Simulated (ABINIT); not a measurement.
## NMR shielding calculation of Li2Se (part 1 of 2)

- system: Li2Se (Fm-3m, 3 atoms in the cell)
- method: Kohn-Sham DFT of a periodic cell, LDA, JTH PAW LDA v2.0, no spin polarisation (ABINIT 10.8.3)

The structure derives from an entry of the Crystallography Open Database.

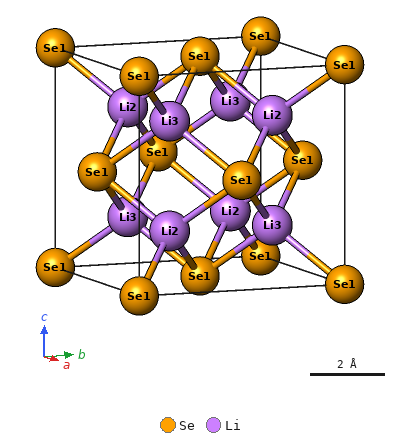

Fig. 1: The input geometry (ball-and-stick view of the cell 4 times as large as that of the calculation, set on its symmetry axes, seen slightly off an axis; atoms are numbered from 1 in the order of the input). Near neighbours in the crystal (not all of them lie inside the picture): Se has 8 Li at 2.60 Å; Li has 4 Se at 2.60 Å.

**The input**
```
# Datasets
ndtset 2

# Pseudopotentials
pp_dirpath "./"
pseudos "Se.LDA_PW-JTH.xml, Li.LDA_PW-JTH.xml"

# Structure
acell 4.246176221 4.246176221 4.246176221 Angstrom
rprim
     0.0000000000     0.7071067812     0.7071067812
     0.7071067812     0.0000000000     0.7071067812
     0.7071067812     0.7071067812     0.0000000000
ntypat 2
znucl 34 3
natom 3
typat 1 2 2
xred
            0.0            0.0            0.0
            3/4            3/4            3/4
            1/4            1/4            1/4

# Plane-wave basis
ecut 13.0
pawecutdg 26.0

# k points
kptopt 3
ngkpt 4 4 4
nshiftk 4
shiftk
     0.5000000000     0.5000000000     0.5000000000
     0.5000000000     0.0000000000     0.0000000000
     0.0000000000     0.5000000000     0.0000000000
     0.0000000000     0.0000000000     0.5000000000
istwfk *1

# Exchange and correlation
ixc 7

# Bands and occupations
nband 6
occopt 1

# SCF cycle
nstep 80
diemac 6.0

# Output
prteig 0
prtebands 0
prtden 0
prtpot 0

# Orbital magnetism
nsym 1
symmorphi 0
usexcnhat 0
pawcpxocc 2
optforces 0
optstress 0

# Dataset 1: ground state with a unit dipole along x
nucdipmom1
  0.0 0.0 0.0
  1.0 0.0 0.0
  0.0 0.0 0.0
tolvrs1 1.0e-11

# Dataset 2: k derivatives and orbital moment
nucdipmom2
  0.0 0.0 0.0
  1.0 0.0 0.0
  0.0 0.0 0.0
getwfk2 1
iscf2 -3
rfddk2 1
rfdir2 1 1 1
nqpt2 1
qpt2 0.0 0.0 0.0
tolwfr2 1.0e-18
orbmag2 2
prtwf2 0
```

Run as:
```bash
abinit run.abi > log 2>&1
```

**What the program printed**
```
.Version 10.8.3 of ABINIT
 DATASET    1 : space group P1 (#  1); Bravais aP (primitive triclinic)
================================================================================
 Values of the parameters that define the memory need for DATASET  1.
     intxc =       0    ionmov =       0      iscf =      17    lmnmax =       9
     lnmax =       5     mgfft =      30  mpssoang =       2    mqgrid =    3001
     natom =       3  nloc_mem =       2    nspden =       1   nspinor =       1
    nsppol =       1      nsym =       1    n1xccc =       1    ntypat =       2
    occopt =       1   xclevel =       1
       mpw =         833          nfft =       27000          nkpt =         256
 PAW method is used; the additional fine FFT grid is defined by:
   mgfftf=        40    nfftf =     64000
================================================================================
================================================================================

 DATASET    2 : space group P1 (#  1); Bravais aP (primitive triclinic)
================================================================================
 Values of the parameters that define the memory need for DATASET  2 (RF).
     intxc =       0      iscf =      -3    lmnmax =       9     lnmax =       5
     mgfft =      30  mpssoang =       2    mqgrid =    3001     natom =       3
  nloc_mem =       2    nspden =       1   nspinor =       1    nsppol =       1
      nsym =       1    n1xccc =       1    ntypat =       2    occopt =       1
   xclevel =       1
      nfft =       27000          nkpt =         256
================================================================================
================================================================================

--------------------------------------------------------------------------------
------------- Echo of variables that govern the present computation ------------
--------------------------------------------------------------------------------
 -outvars: echo values of preprocessed input variables --------
            acell      8.0241101400E+00  8.0241101400E+00  8.0241101400E+00 Bohr
              amu      7.89600000E+01  6.94100000E+00
           diemac      6.00000000E+00
             ecut      1.30000000E+01 Hartree
           getwfk1          0
           getwfk2          1
             iscf1         17
             iscf2         -3
              ixc           7
           jdtset        1    2
                       outvar_i_n : Printing only first  50 k-points.
           kptopt           3
         kptrlatt        4   -4    4     -4    4    4     -4   -4    4
          kptrlen      4.53912215E+01
            natom           3
            nband           6
           ndtset           2
            ngfft          30      30      30
          ngfftdg          40      40      40
             nkpt         256
             nqpt1          0
             nqpt2          1
            nstep          80
             nsym           1
           ntypat           2
        nucdipmom      0.0000000000E+00  0.0000000000E+00  0.0000000000E+00
                       1.0000000000E+00  0.0000000000E+00  0.0000000000E+00
                       0.0000000000E+00  0.0000000000E+00  0.0000000000E+00
        optdriver1          0
        optdriver2          1
        optforces           0
        optstress           0
           orbmag1          0
           orbmag2          2
        pawcpxocc           2
        pawecutdg      2.60000000E+01 Hartree
           prtden           0
        prtebands           0
           prteig           0
            prtwf1          1
            prtwf2          0
            rfddk1          0
            rfddk2          1
            rprim      0.0000000000E+00  7.0710678120E-01  7.0710678120E-01
                       7.0710678120E-01  0.0000000000E+00  7.0710678120E-01
                       7.0710678120E-01  7.0710678120E-01  0.0000000000E+00
           shiftk      5.00000000E-01  5.00000000E-01  5.00000000E-01
          spgroup           1
        symmorphi           0
           tolvrs1     1.00000000E-11
           tolvrs2     0.00000000E+00
           tolwfr1     0.00000000E+00
           tolwfr2     1.00000000E-18
            typat      1  2  2
        usexcnhat           0
           useylm           1
                       outvars : Printing only first  50 k-points.
           xangst      0.0000000000E+00  0.0000000000E+00  0.0000000000E+00
                       4.5037500001E+00  4.5037500001E+00  4.5037500001E+00
                       1.5012500000E+00  1.5012500000E+00  1.5012500000E+00
            xcart      0.0000000000E+00  0.0000000000E+00  0.0000000000E+00
                       8.5108540397E+00  8.5108540397E+00  8.5108540397E+00
                       2.8369513466E+00  2.8369513466E+00  2.8369513466E+00
             xred      0.0000000000E+00  0.0000000000E+00  0.0000000000E+00
                       7.5000000000E-01  7.5000000000E-01  7.5000000000E-01
                       2.5000000000E-01  2.5000000000E-01  2.5000000000E-01
            znucl       34.00000    3.00000

================================================================================

 chkinp: Checking input parameters for consistency, jdtset=   1.

 chkinp: Checking input parameters for consistency, jdtset=   2.

================================================================================
== DATASET  1 ==================================================================

--- !DatasetInfo
iteration_state: {dtset: 1, }
dimensions: {natom: 3, nkpt: 256, mband: 6, nsppol: 1, nspinor: 1, nspden: 1, mpw: 833, }
cutoff_energies: {ecut:  13.0, pawecutdg:  26.0, }
electrons: {nelect:   1.20000000E+01, charge:   0.00000000E+00, occopt:   1.00000000E+00, tsmear:   1.00000000E-02, }
meta: {optdriver: 0, ionmov: 0, optcell: 0, iscf: 17, paral_kgb: 0, }
...

 Exchange-correlation functional for the present dataset will be:
  LDA: Perdew-Wang 92 LSD fit to Ceperley-Alder data - ixc=7
  J.P.Perdew and Y.Wang, PRB 45, 13244 (1992)

 Real(R)+Recip(G) space primitive vectors, cartesian coordinates (Bohr,Bohr^-1):
 R(1)=  0.0000000  5.6739027  5.6739027  G(1)= -0.0881228  0.0881228  0.0881228
 R(2)=  5.6739027  0.0000000  5.6739027  G(2)=  0.0881228 -0.0881228  0.0881228
 R(3)=  5.6739027  5.6739027  0.0000000  G(3)=  0.0881228  0.0881228 -0.0881228
 Unit cell volume ucvol=  3.6532185E+02 bohr^3
 Angles (23,13,12)=  6.00000000E+01  6.00000000E+01  6.00000000E+01 degrees

 Coarse grid specifications (used for wave-functions):

 getcut: wavevector=  0.0000  0.0000  0.0000  ngfft=  30  30  30
         ecut(hartree)=     13.000   => boxcut(ratio)=   2.30605

 getcut : COMMENT -
  Note that boxcut > 2.2 ; recall that boxcut=Gcut(box)/Gcut(sphere) = 2
  is sufficient for exact treatment of convolution.
  Such a large boxcut is a waste : you could raise ecut
  e.g. ecut=   17.283135 Hartrees makes boxcut=2

 Fine grid specifications (used for densities):

 getcut: wavevector=  0.0000  0.0000  0.0000  ngfft=  40  40  40
         ecut(hartree)=     26.000   => boxcut(ratio)=   2.17176

--- Pseudopotential description ------------------------------------------------
- pspini: atom type   1  psp file is ./Se.LDA_PW-JTH.xml
 Pseudopotential format is: paw10
 basis_size (lnmax)=  4 (lmn_size=  8), orbitals=   0   0   1   1
 Spheres core radius: rc_sph= 2.21132333
 Shapefunction is BESSEL type: shapef(r,l)=aa(1,l)*jl(q(1,l)*r)+aa(2,l)*jl(q(2,l)*r)
 Radius for shape functions =  2.00656599
 Compensation charge density is not taken into account in XC energy/potential

- pspini: atom type   2  psp file is ./Li.LDA_PW-JTH.xml
 Pseudopotential format is: paw10
 basis_size (lnmax)=  5 (lmn_size=  9), orbitals=   0   0   0   1   1
 Spheres core radius: rc_sph= 1.60264751
 Shapefunction is BESSEL type: shapef(r,l)=aa(1,l)*jl(q(1,l)*r)+aa(2,l)*jl(q(2,l)*r)
 Radius for shape functions =  1.30023672
 Compensation charge density is not taken into account in XC energy/potential

   5.13588210E+02                                ecore*ucvol(ha*bohr**3)
--------------------------------------------------------------------------------

================================================================================

--- !BeginCycle
iteration_state: {dtset: 1, }
solver: {iscf: 17, nstep: 80, nline: 4, wfoptalg: 10, }
tolerances: {tolvrs: 1.00E-11, }
...

     iter   Etot(hartree)      deltaE(h)  residm     nres2
 ETOT  1  -24.568163731647    -2.457E+01 4.559E-01 8.485E-01
 ETOT  2  -24.633909751988    -6.575E-02 2.035E-04 1.374E-01
 ETOT  3  -24.633326145181     5.836E-04 2.830E-06 3.080E-02
 ETOT  4  -24.633332522306    -6.377E-06 8.545E-08 1.055E-03
 ETOT  5  -24.633337731565    -5.209E-06 1.573E-08 1.743E-04
 ETOT  6  -24.633339995865    -2.264E-06 1.126E-08 2.177E-06
 ETOT  7  -24.633340014421    -1.856E-08 1.044E-10 2.445E-07
 ETOT  8  -24.633340014194     2.267E-10 9.710E-12 3.615E-09
 ETOT  9  -24.633340014184     1.005E-11 1.263E-12 6.189E-10
 ETOT 10  -24.633340014180     4.075E-12 2.721E-14 2.230E-11
 ETOT 11  -24.633340014180     6.750E-14 5.726E-15 1.848E-12

 At SCF step   11       nres2   =  1.85E-12 < tolvrs=  1.00E-11 =>converged.

--- !ResultsGS
iteration_state: {dtset: 1, }
comment   : Summary of ground state results
lattice_vectors:
- [  0.0000000,   5.6739027,   5.6739027, ]
- [  5.6739027,   0.0000000,   5.6739027, ]
- [  5.6739027,   5.6739027,   0.0000000, ]
lattice_lengths: [   8.02411,    8.02411,    8.02411, ]
lattice_angles: [ 60.000,  60.000,  60.000, ] # degrees, (23, 13, 12)
lattice_volume:   3.6532185E+02
convergence: {deltae:  6.750E-14, res2:  1.848E-12, residm:  5.726E-15, diffor:  0.000E+00, }
etotal    :  -2.46333400E+01
entropy   :   0.00000000E+00
fermie    :  -4.28737907E-02
cartesian_stress_tensor: null
pressure_GPa: null
xred      :
- [  0.0000E+00,   0.0000E+00,   0.0000E+00, Se]
- [  7.5000E-01,   7.5000E-01,   7.5000E-01, Li]
- [  2.5000E-01,   2.5000E-01,   2.5000E-01, Li]
cartesian_forces: null
force_length_stats: {min: null, max: null, mean: null, }
...

 Integrated electronic density in atomic spheres:
 ------------------------------------------------
 Atom  Sphere_radius  Integrated_density
    1        2.21132          4.03021751
    2        1.60265          2.06897093
    3        1.60265          2.06897094

================================================================================

 ----iterations are completed or convergence reached----

 Mean square residual over all n,k,spin=   13.212E-16; max=  57.255E-16
 reduced coordinates (array xred) for    3 atoms
       0.000000000000      0.000000000000      0.000000000000
       0.750000000000      0.750000000000      0.750000000000
       0.250000000000      0.250000000000      0.250000000000
 rms dE/dt=  0.0000E+00; max dE/dt=  0.0000E+00; dE/dt below (all hartree)
    1       0.000000000000      0.000000000000      0.000000000000
    2       0.000000000000      0.000000000000      0.000000000000
    3       0.000000000000      0.000000000000      0.000000000000
```

The ABINIT run behind this (3 atoms in its input) needed 8.8 min of wall time on one thread of Arm Neoverse V1. The host was shared, so the time is rough.
